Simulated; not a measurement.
# SiCl (sextet): correlated methods under varied settings

What do other methods and options give for SiCl (sextet) at this geometry, and how long do they take?

Method: the settings change from run to run; program: unnamed code, Gaussian basis.

11 further runs of the same task are left out: 2 that didn't finish, 9 set aside as unsound or not needed. Runs told in other sessions of the task aren't counted.

### 1 The geometry

The geometry is a PBE0/def2-TZVP stationary point (not a proven minimum) of the parent state, kept for this charge and spin.

2 atoms, charge 0, spin multiplicity 6.

Atoms are counted from 1 here; the program's logs count them from 0.

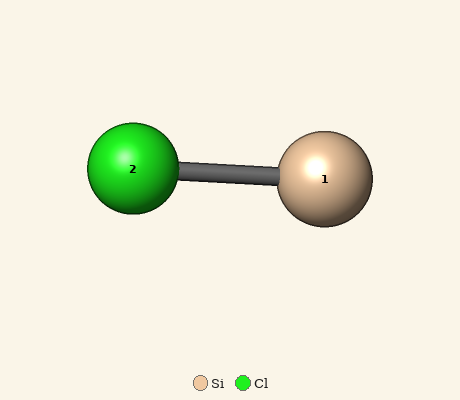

The structure; silicon light orange, chlorine green; atoms are numbered from 1 in the order of the file.

As a file:

```xyz
2

Si    0.00000    0.00000    0.00000
Cl    0.00000    0.00000    2.05790
```

### 2 CASCI(5,7)/6-31G

File in.yaml:

```yaml
crystal:
  periodic: [false, false, false]
  atoms:
    - {symbol: Si, position_ang: [0.000000, 0.000000, 0.000000]}
    - {symbol: Cl, position_ang: [0.000000, 0.000000, 2.057900]}
basis:
  gaussian: {orbitals: 6-31G}
magnetization: {spin_polarized: false, initial_magnetization: 5}
hamiltonian: {pseudopotentials: {relativity: scalar}}
correlation: {active_space: {window: {electrons: 5, orbitals: 7}, fixed_orbitals: true}}
accuracy: high
scf: {lower_state_search: full}
output: {forces: true}
```

Run with:

```bash
$ dft run in.yaml --threads 1 --pin off --events-out ev --progress --plain --max-ram 2393MiB
```

Log:

```text
Functional definition: HF
  name "HF"
  cite "Fock, Z. Phys. 61, 126 (1930) doi:10.1007/BF01340294"
  parent pbe
  exchange = exact_x
  correlation = 0
504 factors; integrals over basis functions are off by at most 3.1e-9 eV
mean field evaluation 1: about -20400.3608 eV, gradient 1.7e1 eV
mean field evaluation 2: about -20400.3731 eV, gradient 1.7e1 eV
mean field evaluation 4: about -20403.3863 eV, gradient 1.9e0 eV
mean field evaluation 8: about -20403.4455 eV, gradient 3.5e-4 eV
mean field evaluation 16: about -20403.2948 eV, gradient 4.2e0 eV
mean field evaluation 32: about -20370.6091 eV, gradient 9.5e1 eV
mean field evaluation 64: about -20403.4439 eV, gradient 3.3e-1 eV
mean field evaluation 96: about -20403.4455 eV, gradient 6.9e-8 eV
mean field -20403.44552786 eV, -749.8127931969 hartree, gradient 2.1e-8 eV, S^2 8.750000; 7 other end points of the search recorded, 0 dependent functions left out
reference -20403.44552786 eV, -749.8127931969 hartree; 18, 13 occupied and 8, 13 virtual orbitals, 504 factors
state -20403.46045037 eV, -749.8133415888 hartree
the calculation of the forces begins
Total energy: -20403.46045037 eV, -749.8133415888 hartree
Relativity: scalar
Atom 0 at     0.000000     0.000000     0.000000 Å, force    -0.000000    -0.000000   -10.972725 eV/Å
Atom 1 at     0.000000     0.000000     2.057900 Å, force     0.000000     0.000000    10.972725 eV/Å
Dipole moment:     0.000000    -0.000000     0.704236 e Å
```

Run time: 0.84 s. Hardware: 1 thread of Arm Neoverse V2, shared host.

From the report: 9 determinants; active occupations 1.00, 1.00, 1.00, 1.00, 1.00, 0.00, 0.00.

### 3 NEVPT4(SD)(5,7)/6-31G*

File in.yaml:

```yaml
crystal:
  periodic: [false, false, false]
  atoms:
    - {symbol: Si, position_ang: [0.000000, 0.000000, 0.000000]}
    - {symbol: Cl, position_ang: [0.000000, 0.000000, 2.057900]}
basis:
  gaussian: {orbitals: "6-31G*"}
magnetization: {spin_polarized: false, initial_magnetization: 5}
correlation: {method: fic_nevpt4_sd, electrons: outside_noble_gas, active_space: {window: {electrons: 5, orbitals: 7}}}
```

Same command.

Log:

```text
Functional definition: HF
  name "HF"
  cite "Fock, Z. Phys. 61, 126 (1930) doi:10.1007/BF01340294"
  parent pbe
  exchange = exact_x
  correlation = 0
331 factors; integrals over basis functions are off by at most 1.1e-3 eV
mean field evaluation 1: about -20352.4230 eV, gradient 1.7e1 eV
mean field evaluation 2: about -20352.5379 eV, gradient 1.7e1 eV
mean field evaluation 4: about -20355.4782 eV, gradient 2.2e0 eV
mean field evaluation 8: about -20355.5590 eV, gradient 1.9e-1 eV
mean field evaluation 16: about -20355.3942 eV, gradient 4.5e0 eV
mean field -20355.55938077 eV, -748.0530097495 hartree, gradient 4.2e-6 eV, S^2 8.750000; 2 other end points of the search recorded, 0 dependent functions left out
reference -20355.55938077 eV, -748.0530097495 hartree; 18, 13 occupied and 20, 25 virtual orbitals, 331 factors
state -20355.64103382 eV, -748.0560104440 hartree
state -20355.64103382 eV, -748.0560104440 hartree; corrected -20360.03980948 eV, -748.2176624679 hartree
Total energy: -20360.03980948 eV, -748.2176624679 hartree
```

Run time: 2.6 s. Hardware: 1 thread of Arm Neoverse V2, shared host.

From the report: 9 determinants; active occupations 1.00, 1.00, 1.00, 1.00, 1.00, 0.00, 0.00.

### 4 CISDT/6-31G

File in.yaml:

```yaml
crystal:
  periodic: [false, false, false]
  atoms:
    - {symbol: Si, position_ang: [0.000000, 0.000000, 0.000000]}
    - {symbol: Cl, position_ang: [0.000000, 0.000000, 2.057900]}
basis:
  gaussian: {orbitals: 6-31G}
magnetization: {spin_polarized: false, initial_magnetization: 5}
correlation: {active_space: {ras: {orbitals: [3, 5, 8], electrons: 11, max_holes: 3, max_particles: 3}, fixed_orbitals: true}}
scf: {lower_state_search: full}
```

Same command.

Log:

```text
Functional definition: HF
  name "HF"
  cite "Fock, Z. Phys. 61, 126 (1930) doi:10.1007/BF01340294"
  parent pbe
  exchange = exact_x
  correlation = 0
280 factors; integrals over basis functions are off by at most 1.1e-4 eV
mean field evaluation 1: about -20351.5414 eV, gradient 1.7e1 eV
mean field evaluation 2: about -20351.5507 eV, gradient 1.7e1 eV
mean field evaluation 4: about -20354.5537 eV, gradient 1.9e0 eV
mean field evaluation 8: about -20354.6129 eV, gradient 3.2e-4 eV
mean field evaluation 16: about -20354.6129 eV, gradient 4.7e-7 eV
mean field evaluation 32: about -20293.0679 eV, gradient 4.5e1 eV
mean field evaluation 64: about -20354.5967 eV, gradient 2.3e-1 eV
mean field -20354.61294823 eV, -748.0182289953 hartree, gradient 4.1e-6 eV, S^2 8.750000; 7 other end points of the search recorded, 0 dependent functions left out
reference -20354.61294823 eV, -748.0182289953 hartree; 18, 13 occupied and 8, 13 virtual orbitals, 280 factors
state -20355.80568953 eV, -748.0620614295 hartree
Total energy: -20355.80568953 eV, -748.0620614295 hartree
```

Wall time 4.8 s (1 thread of Arm Neoverse V2, shared host).

From the report: 77,810 determinants.

### 5 CCSD on ROHF/aug-cc-pVDZ

File in.yaml:

```yaml
crystal:
  periodic: [false, false, false]
  atoms:
    - {symbol: Si, position_ang: [0.000000, 0.000000, 0.000000]}
    - {symbol: Cl, position_ang: [0.000000, 0.000000, 2.057900]}
basis:
  gaussian: {orbitals: aug-cc-pVDZ}
magnetization: {spin_polarized: false, initial_magnetization: 5}
correlation: {method: ccsd, electrons: outside_noble_gas}
scf: {lower_state_search: light}
output: {forces: true}
```

Same command.

Log, cut to the lines that bear on the results:

```text
Functional definition: HF
  name "HF"
  cite "Fock, Z. Phys. 61, 126 (1930) doi:10.1007/BF01340294"
  parent pbe
[...]
546 factors; integrals over basis functions are off by at most 8.9e-4 eV
[...]
mean field -20356.75397681 eV, -748.0969103445 hartree, gradient 2.0e-6 eV, S^2 8.750000; 6 other end points of the search recorded, 0 dependent functions left out
determinant -20356.75397681 eV, -748.0969103445 hartree, with singles and doubles -20361.82212977 eV, -748.2831615304 hartree
determinant -20354.88415087 eV, -748.0281955085 hartree, with singles and doubles -20359.92040719 eV, -748.2132745145 hartree
determinant -20354.54749754 eV, -748.0158237268 hartree, with singles and doubles -20359.56384027 eV, -748.2001709218 hartree
determinant -20354.13665306 eV, -748.0007254705 hartree, with singles and doubles -20358.97719954 eV, -748.1786122727 hartree
10 core orbitals not correlated: weight in the atoms' cores, before any rotation towards them, 1.000 or more for the frozen orbitals, at most 0.000 for the correlated occupied ones
reference -20356.75397681 eV, -748.0969103445 hartree; 8, 3 occupied and 36, 41 virtual orbitals, 546 factors
second order -4.29741740 eV of doubles, -0.10086171 eV of singles
cycle   1  -5.06818135 eV  change   -2.8e-5 eV  update   9.6e-4
[...]
cycle   8  -5.06825920 eV  change    1.1e-6 eV  update   9.2e-7
[...]
Total energy: -20361.82223601 eV, -748.2831654347 hartree
Atom 0 at     0.000000     0.000000     0.000000 Å, force     0.000000     0.000000    -8.053315 eV/Å
Atom 1 at     0.000000     0.000000     2.057900 Å, force     0.000000     0.000000     8.053315 eV/Å
Dipole moment:     0.000000    -0.000000     0.623297 e Å
```

It took 6.5 s on 1 thread of Arm Neoverse V2, shared host.

From the report: correlation -5.0683 eV; T1 0.024; largest double amplitude 0.04.

### 6 BCCD/6-31G*

File in.yaml:

```yaml
crystal:
  periodic: [false, false, false]
  atoms:
    - {symbol: Si, position_ang: [0.000000, 0.000000, 0.000000]}
    - {symbol: Cl, position_ang: [0.000000, 0.000000, 2.057900]}
basis:
  gaussian: {orbitals: "6-31G*"}
magnetization: {spin_polarized: true, initial_magnetization: 5}
hamiltonian: {xc: {name: PBE}}
correlation: {method: bccd, electrons: valence, diis_vectors: 12}
```

Same command.

Log, cut to the lines that bear on the results:

```text
Functional definition: PBE
  name "PBE"
  cite "Perdew, Burke & Ernzerhof, Phys. Rev. Lett. 77, 3865 (1996) doi:10.1103/PhysRevLett.77.3865"
  parent pbe
[...]
331 factors; integrals over basis functions are off by at most 1.1e-3 eV
[...]
mean field -20378.49818804 eV, -748.8959953683 hartree, gradient 5.2e-6 eV, S^2 8.751780; 3 other end points of the search recorded, 0 dependent functions left out
10 core orbitals not correlated: weight in the atoms' cores, before any rotation towards them, 1.000 or more for the frozen orbitals, at most 0.000 for the correlated occupied ones
reference -20355.23763379 eV, -748.0411857661 hartree; 8, 3 occupied and 20, 25 virtual orbitals, 331 factors
second order -3.89897495 eV of doubles, -0.18127796 eV of singles
cycle   1  -4.47806710 eV  change   -4.0e-1 eV  update   4.0e-2
[...]
cycle   8  -4.59252421 eV  change   -1.3e-6 eV  update   1.2e-5
Total energy: -20359.83015800 eV, -748.2099579179 hartree
```

Run time: 1.6 s. Hardware: 1 thread of Arm Neoverse V2, shared host.

From the report: ⟨S²⟩ of the determinant 8.752 (pure sextet: 8.75); correlation -4.5925 eV; largest double amplitude 0.04.

### 7 CCSD(T) on ROHF/cc-pVTZ

File in.yaml:

```yaml
crystal:
  periodic: [false, false, false]
  atoms:
    - {symbol: Si, position_ang: [0.000000, 0.000000, 0.000000]}
    - {symbol: Cl, position_ang: [0.000000, 0.000000, 2.057900]}
basis:
  gaussian: {orbitals: cc-pVTZ}
magnetization: {spin_polarized: false, initial_magnetization: 5}
hamiltonian: {pseudopotentials: {relativity: none}}
correlation: {method: ccsd_t, electrons: valence}
```

The command is unchanged.

Log, cut to the lines that bear on the results:

```text
Functional definition: HF
  name "HF"
  cite "Fock, Z. Phys. 61, 126 (1930) doi:10.1007/BF01340294"
  parent pbe
[...]
409 factors; integrals over basis functions are off by at most 9.2e-4 eV
[...]
mean field -20357.34791267 eV, -748.1187370846 hartree, gradient 3.8e-6 eV, S^2 8.750000; 3 other end points of the search recorded, 0 dependent functions left out
[...]
determinant -20357.34791267 eV, -748.1187370846 hartree, with singles and doubles -20363.87173861 eV, -748.3584832660 hartree
determinant -20355.18051765 eV, -748.0390867866 hartree, with singles and doubles -20361.66312019 eV, -748.2773180361 hartree
10 core orbitals not correlated: weight in the atoms' cores, before any rotation towards them, 1.000 or more for the frozen orbitals, at most 0.000 for the correlated occupied ones
reference -20357.34791267 eV, -748.1187370846 hartree; 8, 3 occupied and 50, 55 virtual orbitals, 409 factors
second order -5.61431066 eV of doubles, -0.11981291 eV of singles
cycle   1  -6.52402702 eV  change   -2.0e-4 eV  update   3.9e-4
[...]
cycle   6  -6.52420014 eV  change   -1.3e-5 eV  update   3.9e-6
perturbative correction -0.24388343 eV, -0.0089625506 hartree
Total energy: -20364.11599623 eV, -748.3674595680 hartree
```

Run time: 4.1 s. Hardware: 1 thread of Arm Neoverse V2, shared host.

From the report: correlation -6.7681 eV; T1 0.020; largest double amplitude 0.06.

### 8 CASSCF(5,8)/6-31G

File in.yaml:

```yaml
crystal:
  periodic: [false, false, false]
  atoms:
    - {symbol: Si, position_ang: [0.000000, 0.000000, 0.000000]}
    - {symbol: Cl, position_ang: [0.000000, 0.000000, 2.057900]}
basis:
  gaussian: {orbitals: 6-31G}
magnetization: {spin_polarized: false, initial_magnetization: 5}
correlation: {active_space: {window: {electrons: 5, orbitals: 8}}}
output: {forces: true}
```

Launched as before.

Log, cut to the lines that bear on the results:

```text
Functional definition: HF
  name "HF"
  cite "Fock, Z. Phys. 61, 126 (1930) doi:10.1007/BF01340294"
  parent pbe
[...]
280 factors; integrals over basis functions are off by at most 1.1e-4 eV
[...]
mean field -20354.61294823 eV, -748.0182289953 hartree, gradient 4.1e-6 eV, S^2 8.750000; 2 other end points of the search recorded, 0 dependent functions left out
reference -20354.61294823 eV, -748.0182289953 hartree; 18, 13 occupied and 8, 13 virtual orbitals, 280 factors
state -20354.70785760 eV, -748.0217168504 hartree
[...]
Total energy: -20354.70785760 eV, -748.0217168504 hartree
Atom 0 at     0.000000     0.000000     0.000000 Å, force    -0.000000    -0.000000   -11.034922 eV/Å
Atom 1 at     0.000000     0.000000     2.057900 Å, force    -0.000000    -0.000000    11.034922 eV/Å
Dipole moment:    -0.000000    -0.000000     0.710148 e Å
```

It took 0.72 s on 1 thread of Arm Neoverse V2, shared host.

From the report: 56 determinants; active occupations 1.00, 1.00, 1.00, 1.00, 1.00, 0.00, 0.00, 0.00.

### 9 CISD/def2-SVPD

File in.yaml:

```yaml
crystal:
  periodic: [false, false, false]
  atoms:
    - {symbol: Si, position_ang: [0.000000, 0.000000, 0.000000]}
    - {symbol: Cl, position_ang: [0.000000, 0.000000, 2.057900]}
basis:
  gaussian: {orbitals: def2-SVPD}
magnetization: {spin_polarized: false, initial_magnetization: 5}
correlation: {active_space: {ras: {orbitals: [3, 5, 33], electrons: 11, max_holes: 2, max_particles: 2}, fixed_orbitals: true}}
accuracy: high
output: {forces: true}
```

Launched as before.

Log, cut to the lines that bear on the results:

```text
Functional definition: HF
  name "HF"
  cite "Fock, Z. Phys. 61, 126 (1930) doi:10.1007/BF01340294"
  parent pbe
[...]
817 factors; integrals over basis functions are off by at most 3.3e-9 eV
[...]
mean field -20350.18286202 eV, -747.8554263299 hartree, gradient 2.2e-8 eV, S^2 8.750000; 2 other end points of the search recorded, 0 dependent functions left out
reference -20350.18286202 eV, -747.8554263299 hartree; 18, 13 occupied and 33, 38 virtual orbitals, 817 factors
state -20354.97874287 eV, -748.0316717002 hartree
[...]
Total energy: -20354.97874287 eV, -748.0316717002 hartree
Atom 0 at     0.000000     0.000000     0.000000 Å, force     0.000000     0.000000    -8.209000 eV/Å
Atom 1 at     0.000000     0.000000     2.057900 Å, force    -0.000000    -0.000000     8.209000 eV/Å
Dipole moment:    -0.000000    -0.000000     0.666993 e Å
```

It took 26 s on 1 thread of Arm Neoverse V2, shared host.

From the report: 123,363 determinants.

### 10 CISD/def2-TZVP

File in.yaml:

```yaml
crystal:
  periodic: [false, false, false]
  atoms:
    - {symbol: Si, position_ang: [0.000000, 0.000000, 0.000000]}
    - {symbol: Cl, position_ang: [0.000000, 0.000000, 2.057900]}
basis:
  gaussian: {orbitals: def2-TZVP}
magnetization: {spin_polarized: false, initial_magnetization: 5}
correlation: {active_space: {ras: {orbitals: [3, 5, 56], electrons: 11, max_holes: 2, max_particles: 2}, fixed_orbitals: true}}
accuracy: high
scf: {lower_state_search: off}
```

The command is unchanged.

Log, cut to the lines that bear on the results:

```text
Functional definition: HF
  name "HF"
  cite "Fock, Z. Phys. 61, 126 (1930) doi:10.1007/BF01340294"
  parent pbe
[...]
1002 factors; integrals over basis functions are off by at most 3.7e-9 eV
[...]
mean field -20357.03117634 eV, -748.1070972393 hartree, gradient 2.3e-8 eV, S^2 8.750000; 0 other end points of the search recorded, 0 dependent functions left out
reference -20357.03117634 eV, -748.1070972393 hartree; 18, 13 occupied and 56, 61 virtual orbitals, 1002 factors
state -20363.12798764 eV, -748.3311509220 hartree
Total energy: -20363.12798764 eV, -748.3311509220 hartree
Checks for a lower state left out: stability, starts, cluster_reference, orbital_swaps, neighbouring_geometries, increment
```

It took 49 s on 1 thread of Arm Neoverse V2, shared host.

From the report: 355,260 determinants.

### 11 The runs in one table

Where basis and cores are those of an earlier FCI/6-31G run (-20355.8215 eV), and the records show the same count of frozen orbitals and kind of state, the miss against it is given; a blank cell means that this couldn't be shown.

```
                            level         correlated  functions  energy (eV)  from FCI (meV)    time
CASCI(5,7)/6-31G (relativity set)                            26  -20403.4605                  0.84 s
           NEVPT4(SD)(5,7)/6-31G*  outside noble gas         38  -20360.0398                   2.6 s
                      CISDT/6-31G  outside noble gas         26  -20355.8057            15.8   4.8 s
         CCSD on ROHF/aug-cc-pVDZ  outside noble gas         54  -20361.8222                   6.5 s
    BCCD/6-31G* (on PBE orbitals)            valence         38  -20359.8302                   1.6 s
          CCSD(T) on ROHF/cc-pVTZ            valence         68  -20364.1160                   4.1 s
                CASSCF(5,8)/6-31G                            26  -20354.7079          1113.6  0.72 s
                   CISD/def2-SVPD  outside noble gas         51  -20354.9787                    26 s
                   CISD/def2-TZVP  outside noble gas         74  -20363.1280                    49 s
```

### 12 Results

| quantity | value |
| --- | --- |
| runs | 9 |
| quickest | CASSCF(5,8)/6-31G, 0.72 s |
| slowest | CISD/def2-TZVP, 49 s |

In words: Total energies in different bases, with other cores or another treatment of relativity can't be set against each other. CISD/def2-TZVP took 67 times as long as CASSCF(5,8)/6-31G; the jobs differ in more than the method. Hartree-Fock, CASSCF and CASCI lack dynamic correlation by design.
